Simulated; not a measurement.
Run report: Al₈In₇Sb₁₇ (charge +1), geometry relaxation (part 1 of 4)

System: Al₈In₇Sb₁₇ (defect cell, 32 atoms in the cell, total charge +1).
Method: DFT PBE, scalar-relativistic, plane waves, PAW, spin-polarised.

The structure derives from a Materials Project entry. It belongs to a series of runs on one base structure; here: Sb on a In site (c), charge +1, atoms relaxed at the host's cell.

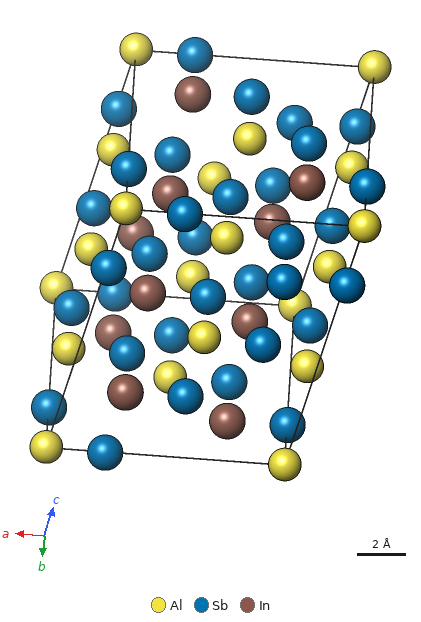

Figure 1. The structure as given in the input (spheres-only view of the cell of the calculation, seen at an oblique angle). An atom can appear more than once, as a periodic image.

**Key numbers**

| quantity | value |
| --- | --- |
| outcome | converged |
| electrons treated | 369 |
| free energy | −153731.1423 eV |
| Fermi energy | 6.690 eV |
| gap on the k-point mesh | none (metallic) |
| net moment of the cell | 0.00 μB |
| integrated absolute moment | 0.00 μB |
| final volume | 1059.59 Å³ |
| largest force (length of the vector) at the end | 0.014 eV/Å |
| hardware | 4 threads of AMD EPYC (Zen 3), 189 GiB of memory available, shared host |
| wall time | 37 min (CPU time 1.8 h) |
| peak memory | 5.3 GiB |

**Remarks**

Warnings of the run: some starting moments were not kept. The cell is charged and computed with a neutralising background, so its energy and pressure depend on the cell and aren't those of a real crystal.

**Input file**
```yaml
crystal:
  lattice:
    - [0.0, 9.0766373466, -6.4307108735]
    - [-9.0766373466, 0.0, 6.4307108735]
    - [9.0766373466, 0.0, 6.4307108735]
  atoms:
    - { symbol: Al, position: [-0.0025379387, 0.4957647591, 0.4962850198] }
    - { symbol: Al, position: [0.5005202606, 0.2516973022, 0.2542352409] }
    - { symbol: Al, position: [-0.0025379387, 0.7462850198, 0.2457647591] }
    - { symbol: Al, position: [-0.0005202606, 0.2537149802, 0.7511770416] }
    - { symbol: Al, position: [0.5025379387, -0.0011770416, 0.4983026978] }
    - { symbol: Al, position: [0.5005202606, 0.5042352409, 0.0016973022] }
    - { symbol: Al, position: [-0.0005202606, 0.0011770416, 0.0037149802] }
    - { symbol: Al, position: [0.5025379387, 0.7483026978, 0.7488229584] }
    - { symbol: Sb, position: [0.25, 0.0, 0.75], spin: 0.2 }
    - { symbol: In, position: [0.75064551, 0.7493355058, 0.4993355058] }
    - { symbol: In, position: [0.25, 0.2506644942, 0.5013100042] }
    - { symbol: In, position: [0.25, 0.7513100042, 0.0006644942] }
    - { symbol: In, position: [0.75, 0.5, 0.75] }
    - { symbol: In, position: [0.75, 0.0, 0.25] }
    - { symbol: In, position: [0.25, 0.5, 0.25] }
    - { symbol: In, position: [0.74935449, 0.2486899958, -0.0013100042] }
    - { symbol: Sb, position: [0.25, 0.7286314985, 0.7377478783], spin: 0.2 }
    - { symbol: Sb, position: [0.7511822468, 0.491696153, 0.4924037212] }
    - { symbol: Sb, position: [0.25, 0.9877478783, 0.4786314985], spin: 0.2 }
    - { symbol: Sb, position: [0.25, 0.4928231885, 0.9919872356] }
    - { symbol: Sb, position: [0.7488177532, 0.2412214743, 0.7405139062] }
    - { symbol: Sb, position: [0.7511822468, 0.7424037212, 0.241696153] }
    - { symbol: Sb, position: [0.25, 0.2419872356, 0.2428231885] }
    - { symbol: Sb, position: [0.7488177532, 0.9905139062, 0.9912214743] }
    - { symbol: Sb, position: [-0.0091163797, 0.0122521217, 0.7622521217], spin: 0.2 }
    - { symbol: Sb, position: [0.5008359529, 0.7580127644, 0.5080127644] }
    - { symbol: Sb, position: [-0.0007075682, 0.2575962788, 0.5087785257] }
    - { symbol: Sb, position: [-0.0007075682, 0.7587785257, 0.0075962788] }
    - { symbol: Sb, position: [0.5007075682, 0.508303847, 0.7594860938] }
    - { symbol: Sb, position: [0.5007075682, 0.0094860938, 0.258303847] }
    - { symbol: Sb, position: [-0.0008359529, 0.5071768115, 0.2571768115] }
    - { symbol: Sb, position: [0.5091163797, 0.2713685015, 0.0213685015], spin: 0.2 }
  host:
    lattice:
      - [4.5383186733, 0.0, 0.0]
      - [0.0, 4.5383186733, 0.0]
      - [0.0, 0.0, 6.4307108735]
    atoms:
      - { symbol: Al, position: [0.0, 0.0, 0.0] }
      - { symbol: In, position: [0.5, 0.5, 0.5] }
      - { symbol: Sb, position: [0.0, 0.5, 0.2323865338] }
      - { symbol: Sb, position: [0.5, 0.0, 0.7676134662] }
total_charge: 1
basis:
  ecutwfc: 420
  xc_grid: 2
kpoints:
  mp_grid: { grid: [3, 3, 3], shift: [0.0, 0.0, 0.0] }
hamiltonian:
  xc: pbe
scf:
  occupations: { method: gaussian, width: 0.02 }
output:
  forces: true
  stress: false
  eigenvalues: true
  populations: true
  charged_corrections:
    defect_position: [0.25, 0.0, 0.75]
    epsilon: [[18.0148, 0.0, 0.0], [0.0, 18.0148, 0.0], [0.0, 0.0, 16.9512]]
  write_density: true
  write_potential: true
  elf: true
  volumetric_format: npy
magnetization:
  spin_polarized: true
relax:
  adjacent_minimum: "off"
  f_tol: 0.025
  max_steps: 45
```

Launch command:
```bash
dft run input.yaml --threads 4 --pin off --max-ram 10240MiB --backend cpu --events-out ev --progress --plain --runs-dir out
```

**Log**
```
Engine: dft, x86_64-unknown-linux-gnu
Pseudopotentials: kind: paw
Pseudopotential: Al, paw, valence charge 3, recommended cutoff 420 eV (normal), Al.paw
Pseudopotential: Sb, paw, valence charge 15, recommended cutoff 420 eV (normal), Sb.paw
Pseudopotential: In, paw, valence charge 13, recommended cutoff 420 eV (normal), In.paw
Functional definition: PBE
  parameter kappa = 0.804
  parameter beta = 0.06672455060314922
  exchange = pbe_x(kappa = kappa, mu = beta*pi^2/3)
  correlation = pbe_c(beta = beta)
Crystal: 32 atoms, lattice volume = 1059.593 Å³
Basis set: ecut = 420 eV, 20833 PW (Γ), exchange–correlation on 150×150×150 points (8 copies of the dense FFT grid, shifted against one another)
Bands: 222, of which v1, the nominal top of the filled ones, is band 185 counted from 1 (184 counted from 0)
Symmetry: 8 space group operations
Space group: I-42m (ITA 121), of the structure as read, at distance tolerance 1.0e-4 Å
Magnetic group: BNS 121.327 (UNI 987), of the structure as read, at distance tolerance 1.0e-4 Å
k-points: 6 of 27 (time reversal used)
Non-local potential: Al, projectors of the file, l = 0: 2, l = 1: 2, l = 2: 1
Non-local potential: Sb, projectors of the file, l = 0: 2, l = 1: 2, l = 2: 2, l = 3: 2
Non-local potential: In, projectors of the file, l = 0: 2, l = 1: 2, l = 2: 2, l = 3: 2
PAW form: soft (Blöchl's): semilocal exchange-correlation on the pseudo side does not see the compensation charge
PAW one-centre angular grid: Al, 110 points (default); XC on 64 Gauss nodes
PAW one-centre angular grid: Sb, 590 points (default); XC on 64 Gauss nodes
PAW one-centre angular grid: In, 590 points (default); XC on 64 Gauss nodes
Initial density: superposition of atomic densities (chi_scale 0.1, normalization cell)
Starting moments: Σ|m| = 1 μB on 5 of 32 sites
Initial wavefunctions: pseudopotential atomic-orbital guess
Functional: x = pbe(κ = 0.804, μ = 0.2195149727645171), c = pbe(β = 0.06672455060314922)
iter 1 solved again at ethr=2.50e-3 eV; its pass at ethr=3.10e-3 eV (dr2=9.23e0 eV) is discarded
SCF iter   1: F=—  HF=-153732.808239 eV  |F-HF|=—  |Δ(HF+E_count)|=         —  Δρ=1.34e-2 (↑1.26e-2 ↓1.34e-2)  dr2=9.18e0  dr2_m=1.52e-1  M=0.111 μB ∫|m|=0.138 μB  β_m=0.30  ethr=2.50e-3  ⟨swp⟩=1.8  Hψ=13568  notcnv=0
preconditioner: auto → Resta (q_TF=auto, 2.288 Å⁻¹)  ε∞=3.3  [insulator: Δε(μ)=0.091 eV  Ē_g=10.606 eV  σ=0.020 eV  W_gap=0.70  n_scr=200 (ndim 8)  ℏωp=16.1 eV  f_vac=0.001  D(μ)=9.17/eV (n_scr^D=42)  ε∞_Penn≈3.3]
spin=Collinear: Resta preconditioning applied to the charge; magnetization (m = ρ↑ − ρ↓) channel mixes plain (no charge-response kernel on spin).
SCF iter   2: F=—  HF=-153731.840318 eV  |F-HF|=—  |Δ(HF+E_count)|=   9.68e-1  Δρ=9.90e-3 (↑9.35e-3 ↓9.90e-3)  dr2=4.59e0  dr2_m=7.53e-2  M=0.108 μB ∫|m|=0.127 μB  β_m=0.30  ethr=2.49e-3  ⟨swp⟩=2.2  Hψ=3031  notcnv=0
SCF iter   3: F=—  HF=-153731.089581 eV  |F-HF|=—  |Δ(HF+E_count)|=   7.51e-1  Δρ=3.21e-3 (↑3.04e-3 ↓3.21e-3)  dr2=4.63e-1  dr2_m=3.76e-2  M=0.102 μB ∫|m|=0.116 μB  β_m=0.30  ethr=1.24e-3  ⟨swp⟩=3.1  Hψ=3719  notcnv=0  defer=351
SCF iter   4: F=—  HF=-153731.066098 eV  |F-HF|=—  |Δ(HF+E_count)|=   2.35e-2  Δρ=1.66e-3 (↑1.66e-3 ↓1.53e-3)  dr2=5.27e-2  dr2_m=1.87e-2  M=0.095 μB ∫|m|=0.107 μB  β_m=0.30  ethr=1.26e-4  ⟨swp⟩=4.4  Hψ=4210  notcnv=0  defer=384
SCF iter   5: F=—  HF=-153731.075323 eV  |F-HF|=—  |Δ(HF+E_count)|=   9.22e-3  Δρ=1.19e-3 (↑1.19e-3 ↓1.09e-3)  dr2=1.97e-2  dr2_m=9.35e-3  M=0.089 μB ∫|m|=0.099 μB  β_m=0.30  ethr=1.43e-5  ⟨swp⟩=2.2  Hψ=2985  notcnv=0  defer=382
SCF iter   6: F=—  HF=-153731.091985 eV  |F-HF|=—  |Δ(HF+E_count)|=   1.67e-2  Δρ=7.54e-4 (↑7.05e-4 ↓7.54e-4)  dr2=2.65e-3  dr2_m=4.68e-3  M=0.083 μB ∫|m|=0.092 μB  β_m=0.30  ethr=5.35e-6  ⟨swp⟩=2.0  Hψ=4564  notcnv=0  defer=382
SCF iter   7: F=—  HF=-153731.096407 eV  |F-HF|=—  |Δ(HF+E_count)|=   4.42e-3  Δρ=5.04e-4 (↑4.98e-4 ↓5.04e-4)  dr2=6.60e-4  dr2_m=2.35e-3  M=0.077 μB ∫|m|=0.085 μB  β_m=0.30  ethr=7.18e-7  ⟨swp⟩=2.0  Hψ=4432  notcnv=0  defer=382
Mixer restart at iter 7: flushing history
spin-set hold released at iteration 7 (site moments contracting): the magnetisation degrees of freedom join the quasi-Newton model from the next iteration; the mixer history was flushed
SCF iter   8: F=—  HF=-153731.096796 eV  |F-HF|=—  |Δ(HF+E_count)|=   3.89e-4  Δρ=3.58e-4 (↑3.52e-4 ↓3.58e-4)  dr2=3.06e-4  dr2_m=1.18e-3  M=0.072 μB ∫|m|=0.079 μB  β_m=0.65  ethr=1.79e-7  ⟨swp⟩=1.9  Hψ=2616  notcnv=0  defer=382
SCF iter   9: F=—  HF=-153731.097496 eV  |F-HF|=—  |Δ(HF+E_count)|=   7.00e-4  Δρ=2.81e-5 (↑2.75e-5 ↓2.81e-5)  dr2=2.67e-5  dr2_m=4.85e-6  M=0.051 μB ∫|m|=0.057 μB  β_m=0.69  ethr=8.28e-8  ⟨swp⟩=2.0  Hψ=3091  notcnv=0  defer=382
SCF iter  10: F=—  HF=-153731.097546 eV  |F-HF|=—  |Δ(HF+E_count)|=   5.01e-5  Δρ=1.95e-5 (↑1.78e-5 ↓1.95e-5)  dr2=7.03e-6  dr2_m=2.56e-6  M=0.044 μB ∫|m|=0.049 μB  β_m=0.85  ethr=4.23e-9  ⟨swp⟩=18.8  Hψ=26024  notcnv=0
SCF iter  11: F=—  HF=-153731.097584 eV  |F-HF|=—  |Δ(HF+E_count)|=   3.80e-5  Δρ=1.00e-5 (↑9.71e-6 ↓1.00e-5)  dr2=5.72e-7  dr2_m=8.87e-7  M=0.030 μB ∫|m|=0.034 μB  β_m=0.92  ethr=1.90e-9  ⟨swp⟩=12.5  Hψ=22991  notcnv=0
SCF iter  12: F=—  HF=-153731.097590 eV  |F-HF|=—  |Δ(HF+E_count)|=   6.57e-6  Δρ=6.84e-6 (↑6.84e-6 ↓6.64e-6)  dr2=9.54e-8  dr2_m=4.27e-7  M=0.022 μB ∫|m|=0.024 μB  β_m=0.96  ethr=1.55e-10  ⟨swp⟩=11.8  Hψ=19906  notcnv=0
SCF iter  13: F=—  HF=-153731.097594 eV  |F-HF|=—  |Δ(HF+E_count)|=   3.04e-6  Δρ=4.99e-6 (↑4.99e-6 ↓4.80e-6)  dr2=6.39e-8  dr2_m=2.25e-7  M=0.016 μB ∫|m|=0.017 μB  β_m=0.98  ethr=2.59e-11  ⟨swp⟩=10.5  Hψ=17868  notcnv=0
SCF iter  14: F=-153731.097597 eV  HF=-153731.097597 eV  |F-HF|=1.57e-9  |Δ(HF+E_count)|=   3.30e-6  Δρ=1.00e-6 (↑8.99e-7 ↓1.00e-6)  dr2=2.90e-8  dr2_m=4.91e-9  M=0.002 μB ∫|m|=0.002 μB  ethr=1.73e-11  ⟨swp⟩=12.0  Hψ=21417  notcnv=0
WARN: the starting moments were not kept: the SCF closed with an absolute magnetisation of 1.9e-3 μB, where they sum to 1 μB in size (5 sites). That is at most 0.1 of that sum. Measured as dr2_m measures the in/out step, that magnetisation stands 6.2e-8 eV from none, at or under the dr2_threshold of 1.6e-5 eV: it is no larger than a step whose dr2_m would equal this threshold. The system may hold no moment; this SCF shows only that its start led to no more than that. To try another start: raise the starting moments (crystal.atoms[].spin, magnetization.per_species, magnetization.initial_magnetization, or on a non-collinear deck that types none of these the spinor_matrix: blocks that start its atoms; where the total moment is fixed, keep their sum and leave initial_magnetization as it is; typed ones take the place of any that the run laid by itself, positive ones on a crystal's lanthanoids without a Hubbard term where scf.initial_density.shell_occupations: [] is typed) or, if the notice of its spin-set hold's release reads "site moments contracting" or "site moments show no strong build", lengthen the hold (scf.mixing.spin_hold: { on: { confirm: 4 } }). Each may lead to a state that holds a moment. A second SCF, from the converged charge density, with the starting moments and any scf.initial_density.shell_occupations laid on it anew, would have followed, and was not run: the deck does not ask for one (magnetization.retry_lost_moments is false, the default). To let it run, set magnetization.retry_lost_moments: true and run the deck again, where that key's refused combinations let it; where memory then withholds it, that run's warning says so.
SCF 1 converged in 14 iterations: F = -153731.097597 eV  dr2 = 2.90e-8
  greatest PAW one-centre occupation: 0.996 electrons in one spin orbital (limit 2), on the Sb atom at site 8 (counted from 0), in its partial waves of l = 2
relax step   1: F+E_penalty+E_count = -153731.09759680 eV  Δ(F+E_penalty+E_count) = +0.000e0 eV  max|allowed force component| = 2.592e-1 eV/Å  Δτ_max = 0.0000 Å  (14 SCF iters, dr2 threshold 1.56e-5 eV, accepted)
Initial density: handed on by an earlier stage of this run
Starting moments: Σ|m| = 1 μB on 5 of 32 sites; this step starts from the density that it was given
Initial wavefunctions: those handed on with the density
iter 1 solved again at ethr=1.57e-5 eV; its pass at ethr=3.10e-3 eV (dr2=5.78e-2 eV) is discarded
SCF iter   1: F=—  HF=-153731.118093 eV  |F-HF|=—  |Δ(HF+E_count)|=         —  Δρ=1.92e-3 (↑1.16e-3 ↓1.92e-3)  dr2=6.14e-2  dr2_m=5.71e-3  M=0.002 μB ∫|m|=0.015 μB  β_m=0.30  ethr=1.57e-5  ⟨swp⟩=2.0  Hψ=8552  notcnv=0  defer=382
preconditioner: auto → Resta (q_TF=auto, 2.288 Å⁻¹)  ε∞=3.3  [insulator: Δε(μ)=0.139 eV  Ē_g=10.685 eV  σ=0.020 eV  W_gap=0.82  n_scr=200 (ndim 8)  ℏωp=16.1 eV  f_vac=0.059  D(μ)=12.22/eV (n_scr^D=54)  ε∞_Penn≈3.3]
spin=Collinear: Resta preconditioning applied to the charge; magnetization (m = ρ↑ − ρ↓) channel mixes plain (no charge-response kernel on spin).
SCF iter   2: F=—  HF=-153731.111761 eV  |F-HF|=—  |Δ(HF+E_count)|=   6.33e-3  Δρ=1.28e-3 (↑8.26e-4 ↓1.28e-3)  dr2=2.41e-2  dr2_m=2.90e-3  M=0.002 μB ∫|m|=0.011 μB  β_m=0.56  ethr=1.57e-5  ⟨swp⟩=2.0  Hψ=3561  notcnv=0  defer=382
SCF iter   3: F=—  HF=-153731.111457 eV  |F-HF|=—  |Δ(HF+E_count)|=   3.04e-4  Δρ=2.28e-4 (↑2.18e-4 ↓2.28e-4)  dr2=1.38e-3  dr2_m=8.60e-5  M=0.001 μB ∫|m|=0.003 μB  β_m=0.70  ethr=6.52e-6  ⟨swp⟩=2.0  Hψ=4477  notcnv=0  defer=382
SCF iter   4: F=—  HF=-153731.112122 eV  |F-HF|=—  |Δ(HF+E_count)|=   6.65e-4  Δρ=3.42e-5 (↑3.42e-5 ↓3.39e-5)  dr2=7.80e-5  dr2_m=3.85e-7  M=0.001 μB ∫|m|=0.001 μB  β_m=0.71  ethr=3.73e-7  ⟨swp⟩=2.0  Hψ=3057  notcnv=0  defer=382
SCF iter   5: F=—  HF=-153731.112141 eV  |F-HF|=—  |Δ(HF+E_count)|=   1.86e-5  Δρ=1.46e-5 (↑1.20e-5 ↓1.46e-5)  dr2=6.32e-6  dr2_m=4.18e-7  M=0.001 μB ∫|m|=0.001 μB  β_m=0.85  ethr=2.11e-8  ⟨swp⟩=2.0  Hψ=4621  notcnv=0  defer=382
SCF iter   6: F=-153731.112149 eV  HF=-153731.112149 eV  |F-HF|=4.38e-7  |Δ(HF+E_count)|=   7.95e-6  Δρ=2.93e-6 (↑2.93e-6 ↓2.83e-6)  dr2=6.47e-7  dr2_m=1.94e-9  M=0.000 μB ∫|m|=0.001 μB  ethr=1.14e-9  ⟨swp⟩=17.8  Hψ=22969  notcnv=0
the starting moments were not kept: the SCF closed with an absolute magnetisation of 5.0e-4 μB, where they sum to 1 μB in size (5 sites). That is at most 0.1 of that sum. Measured as dr2_m measures the in/out step, that magnetisation stands 3.6e-9 eV from none, at or under the dr2_threshold of 4.2e-6 eV: it is no larger than a step whose dr2_m would equal this threshold.
SCF 2 converged in 6 iterations: F = -153731.112149 eV  dr2 = 6.47e-7
relax step   2: F+E_penalty+E_count = -153731.11214914 eV  Δ(F+E_penalty+E_count) = -1.455e-2 eV  max|allowed force component| = 2.206e-1 eV/Å  Δτ_max = 0.0979 Å  (6 SCF iters, dr2 threshold 4.20e-6 eV, accepted)
SCF iter   1: F=—  HF=-153731.143281 eV  |F-HF|=—  |Δ(HF+E_count)|=         —  Δρ=8.51e-4 (↑4.41e-4 ↓8.51e-4)  dr2=1.15e-2  dr2_m=1.23e-3  M=-0.002 μB ∫|m|=0.007 μB  β_m=0.30  ethr=2.64e-5  ⟨swp⟩=4.0  Hψ=6046  notcnv=0  defer=382
preconditioner: auto → Resta (q_TF=auto, 2.288 Å⁻¹)  ε∞=3.3  [insulator: Δε(μ)=0.128 eV  Ē_g=10.681 eV  σ=0.020 eV  W_gap=0.83  n_scr=200 (ndim 8)  ℏωp=16.1 eV  f_vac=0.059  D(μ)=12.21/eV (n_scr^D=54)  ε∞_Penn≈3.3]
spin=Collinear: Resta preconditioning applied to the charge; magnetization (m = ρ↑ − ρ↓) channel mixes plain (no charge-response kernel on spin).
SCF iter   2: F=—  HF=-153731.141928 eV  |F-HF|=—  |Δ(HF+E_count)|=   1.35e-3  Δρ=5.57e-4 (↑3.13e-4 ↓5.57e-4)  dr2=4.01e-3  dr2_m=6.19e-4  M=-0.002 μB ∫|m|=0.006 μB  β_m=0.53  ethr=3.11e-6  ⟨swp⟩=2.0  Hψ=4582  notcnv=0  defer=382
SCF iter   3: F=—  HF=-153731.141857 eV  |F-HF|=—  |Δ(HF+E_count)|=   7.17e-5  Δρ=1.15e-4 (↑1.02e-4 ↓1.15e-4)  dr2=2.65e-4  dr2_m=3.09e-5  M=-0.001 μB ∫|m|=0.002 μB  β_m=0.69  ethr=1.09e-6  ⟨swp⟩=2.0  Hψ=4437  notcnv=0  defer=382
SCF iter   4: F=—  HF=-153731.142303 eV  |F-HF|=—  |Δ(HF+E_count)|=   4.47e-4  Δρ=1.57e-5 (↑1.57e-5 ↓1.53e-5)  dr2=1.52e-5  dr2_m=4.83e-8  M=-0.001 μB ∫|m|=0.001 μB  β_m=0.71  ethr=7.17e-8  ⟨swp⟩=2.0  Hψ=3036  notcnv=0  defer=382
iter 5 did not close the SCF: its close was put off for a magnetic moment that had not settled (scf_convergence_deferred on its scf_iter line)
SCF iter   5: F=-153731.142309 eV  HF=-153731.142307 eV  |F-HF|=1.27e-6  |Δ(HF+E_count)|=   3.83e-6  Δρ=6.68e-6 (↑4.98e-6 ↓6.68e-6)  dr2=1.18e-6  dr2_m=9.03e-8  M=-0.001 μB ∫|m|=0.001 μB  β_m=0.85  ethr=8.24e-10  ⟨swp⟩=17.8  Hψ=23144  notcnv=0
SCF iter   6: F=-153731.142309 eV  HF=-153731.142309 eV  |F-HF|=7.28e-8  |Δ(HF+E_count)|=   1.44e-6  Δρ=1.26e-6 (↑1.26e-6 ↓1.18e-6)  dr2=1.04e-7  dr2_m=5.51e-10  M=-0.001 μB ∫|m|=0.001 μB  ethr=3.19e-10  ⟨swp⟩=7.2  Hψ=17116  notcnv=0
the starting moments were not kept: the SCF closed with an absolute magnetisation of 7.6e-4 μB, where they sum to 1 μB in size (5 sites). That is at most 0.1 of that sum. Measured as dr2_m measures the in/out step, that magnetisation stands 8.9e-9 eV from none, at or under the dr2_threshold of 3.0e-6 eV: it is no larger than a step whose dr2_m would equal this threshold.
SCF 3 converged in 6 iterations: F = -153731.142309 eV  dr2 = 1.04e-7
relax step   3: F+E_penalty+E_count = -153731.14230883 eV  Δ(F+E_penalty+E_count) = -3.016e-2 eV  max|allowed force component| = 1.017e-2 eV/Å  Δτ_max = 0.0451 Å  (6 SCF iters, dr2 threshold 3.04e-6 eV, accepted)
iter 1 solved again at ethr=2.82e-11 eV; its pass at ethr=3.10e-3 eV (dr2=1.04e-7 eV) is discarded
SCF iter   1: F=—  HF=-153731.142309 eV  |F-HF|=—  |Δ(HF+E_count)|=         —  Δρ=1.25e-6 (↑1.25e-6 ↓1.18e-6)  dr2=1.04e-7  dr2_m=5.51e-10  M=-0.001 μB ∫|m|=0.001 μB  β_m=0.30  ethr=2.82e-11  ⟨swp⟩=1.0  Hψ=6240  notcnv=0
preconditioner: auto → Resta (q_TF=auto, 2.288 Å⁻¹)  ε∞=3.3  [insulator: Δε(μ)=0.127 eV  Ē_g=10.677 eV  σ=0.020 eV  W_gap=0.82  n_scr=200 (ndim 8)  ℏωp=16.1 eV  f_vac=0.059  D(μ)=12.21/eV (n_scr^D=54)  ε∞_Penn≈3.3]
spin=Collinear: Resta preconditioning applied to the charge; magnetization (m = ρ↑ − ρ↓) channel mixes plain (no charge-response kernel on spin).
iter 2 did not close the SCF: its close was put off for a magnetic moment that had not settled (scf_convergence_deferred on its scf_iter line)
SCF iter   2: F=-153731.142309 eV  HF=-153731.142309 eV  |F-HF|=6.83e-8  |Δ(HF+E_count)|=   3.25e-8  Δρ=9.10e-7 (↑9.10e-7 ↓8.80e-7)  dr2=5.39e-8  dr2_m=4.34e-10  M=-0.001 μB ∫|m|=0.001 μB  β_m=0.64  ethr=2.71e-11  ⟨swp⟩=6.3  Hψ=13830  notcnv=0
SCF iter   3: F=-153731.142309 eV  HF=-153731.142309 eV  |F-HF|=1.25e-8  |Δ(HF+E_count)|=   7.52e-8  Δρ=3.40e-7 (↑3.34e-7 ↓3.40e-7)  dr2=7.52e-9  dr2_m=2.31e-10  M=-0.001 μB ∫|m|=0.001 μB  ethr=1.46e-11  ⟨swp⟩=6.9  Hψ=15123  notcnv=0
the starting moments were not kept: the SCF closed with an absolute magnetisation of 5.8e-4 μB, where they sum to 1 μB in size (5 sites). That is at most 0.1 of that sum. Measured as dr2_m measures the in/out step, that magnetisation stands 5.1e-9 eV from none, at or under the dr2_threshold of 1.0e-7 eV: it is no larger than a step whose dr2_m would equal this threshold.
SCF 4 converged in 3 iterations: F = -153731.142309 eV  dr2 = 7.52e-9
relax step   4: F+E_penalty+E_count = -153731.14230888 eV  Δ(F+E_penalty+E_count) = -4.735e-8 eV  max|allowed force component| = 1.016e-2 eV/Å  Δτ_max = 0.0000 Å  (3 SCF iters, accepted)
```
